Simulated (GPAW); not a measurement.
# The O K edge of BaTiO₃ beside the emission into the same level

Barioperovskite (BaTiO₃) (space group Amm2, No. 38); a = 3.986 Å, b = 5.674 Å and c = 5.690 Å. Nearest to the absorbing atom are two Ti at 1.93 to 2.09 Å. GPAW gave the spectrum, with LDA+U and dipole transitions into the empty bands. The core level stays filled, so the final states are those of the ground state. The lines are broadened by a Gaussian of 0.9 eV full width that widens to 3.5 eV at 25 eV.

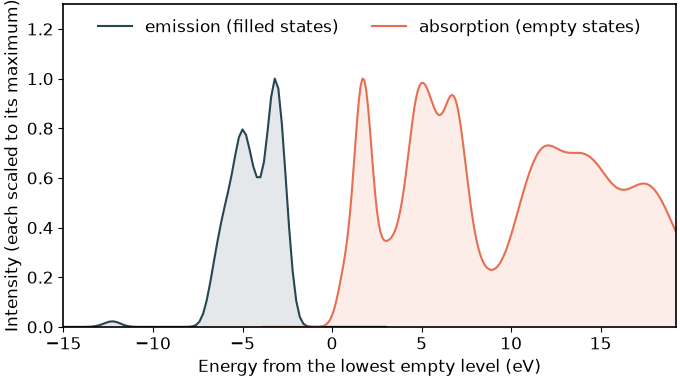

The emission is strongest 3.2 eV below the lowest empty level, the absorption 1.7 eV above it. Between them lies the band gap, 2.3 eV on the mesh used (too small, as usual with LDA). Both parts show the p character at the O atom: emission that of the filled bands, absorption that of the empty ones. Such bands belong to the neighbours as well. This is one of two inequivalent O sites, and a measured spectrum would be the sum over all. The missing core hole would change the absorption, in the first few eV most of all. BaTiO₃ takes this structure only under other conditions, such as another temperature or pressure, or with additions.

Values given without a source come from calculations.

Run times and hardware (GPAW, LDA+U, BaTiO3, 5 atoms, k-mesh 6×6×6, cutoff 500 eV), all on 4 MPI ranks of Arm Neoverse V1, shared host:

| run | spectrum's k-mesh | empty bands | wall time |
| --- | --- | --- | --- |
| SCF | – | – | 24 s |
| core-level spectrum | 6×6×6 | 47 | 51 s |
